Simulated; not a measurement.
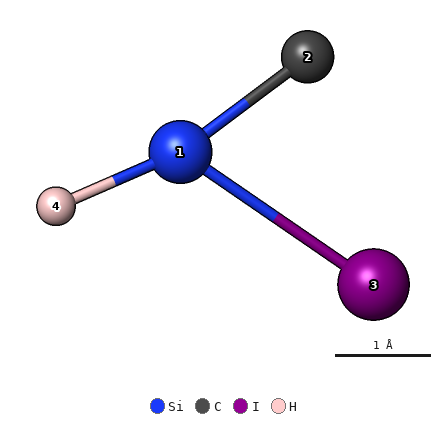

**Figure 1.** The input geometry (ball-and-stick view, seen at a tilt; atoms are numbered from 1 in the order of the input).

CHISi: single-point calculation

The run: single-point calculation of CHISi. Method and program: RKS wB97M-V/def2-TZVPP.

The geometry comes from this level: PBE0-D4/def2-TZVP.

**The input**
```yaml
crystal:
  periodic: [false, false, false]
  atoms:
    - {symbol: Si, position_ang: [0.562906, 1.317288, 0.151051]}
    - {symbol: C, position_ang: [-0.053247, -0.017426, -0.779814]}
    - {symbol: I, position_ang: [-0.148861, -0.503405, 1.675874]}
    - {symbol: H, position_ang: [1.139336, 2.593159, 0.650398]}
basis:
  gaussian: {orbitals: def2-TZVPP}
hamiltonian: {xc: {name: wB97M-V}}
```

Machine: 2 threads of Arm Neoverse V2, 95 GiB of memory available, shared host.

Launch command:
```bash
dft run in.yaml --threads 2 --pin off --events-out ev --progress --plain --max-ram 4352MiB
```

**What the program printed**
```
Functional definition: wB97M-V
  name "wB97M-V"
  cite "Mardirossian & Head-Gordon, J. Chem. Phys. 144, 214110 (2016) doi:10.1063/1.4952647"
  cite "Becke, J. Chem. Phys. 107, 8554 (1997) doi:10.1063/1.475007"
  cite "Vydrov & Van Voorhis, J. Chem. Phys. 133, 244103 (2010) doi:10.1063/1.3521275"
  # Of w^i u^j: cxij and so on, Table III.
  parameter omega = 0.3/bohr
  parameter cx = 0.15
  parameter cx01 = 1.007
  parameter cx10 = 0.259
  parameter css00 = 0.443
  parameter css04 = -1.437
  parameter css10 = -4.535
  parameter css20 = -3.390
  parameter css43 = 4.278
  parameter cos00 = 1.000
  parameter cos10 = 1.358
  parameter cos20 = 2.924
  parameter cos21 = -8.812
  parameter cos60 = -1.390
  parameter cos61 = 9.142
  parameter b = 6.0
  parameter c = 0.01
  gx(w, u) = 1 - cx + cx01*u + cx10*w
  gss(w, u) = css00 + css04*u^4 + css10*w + css20*w^2 + css43*w^4*u^3
  gos(w, u) = cos00 + cos10*w + (cos20 + cos21*u)*w^2 + (cos60 + cos61*u)*w^6
  exchange = spin_sum(e_x_unif_sr(omega)*gx(b97_w, b97_u_x)) + cx*exact_x_sr(omega) + exact_x_lr(omega)
  correlation = spin_sum(e_c_pw_mod_same_spin*gss(b97_w, b97_u_same))
      + integral(e_c_pw_mod_opposite_spin*gos(b97_w_opposite, b97_u_opposite)) + vv10(b, c)
919 factors; their error is unknown
184 factors; integrals over basis functions are off by at most 6.8e-5 eV
mean field evaluation 1: about -17021.7001 eV, gradient 3.8e1 eV
mean field evaluation 2: about -17015.6737 eV, gradient 5.6e1 eV
mean field evaluation 4: about -17025.7626 eV, gradient 2.2e0 eV
mean field evaluation 8: about -17025.9496 eV, gradient 4.3e-1 eV
mean field evaluation 16: about -17025.9499 eV, gradient 2.2e-4 eV
mean field -17025.94986011 eV, -625.6921167558 hartree, gradient 5.1e-5 eV, S^2 0.000000; 0 other end points of the search recorded, 0 dependent functions left out
reference -17025.94989901 eV, -625.6921181852 hartree; 23, 23 occupied and 114, 114 virtual orbitals, 919 factors
Total energy: -17025.94989901 eV, -625.6921181852 hartree
```

**Summary**

- outcome: converged
- total energy: −17025.9499 eV
- SCF solution under orbital rotations: stable
- wall time: 6.5 s (CPU time 12 s)
- peak memory: 0.32 GiB
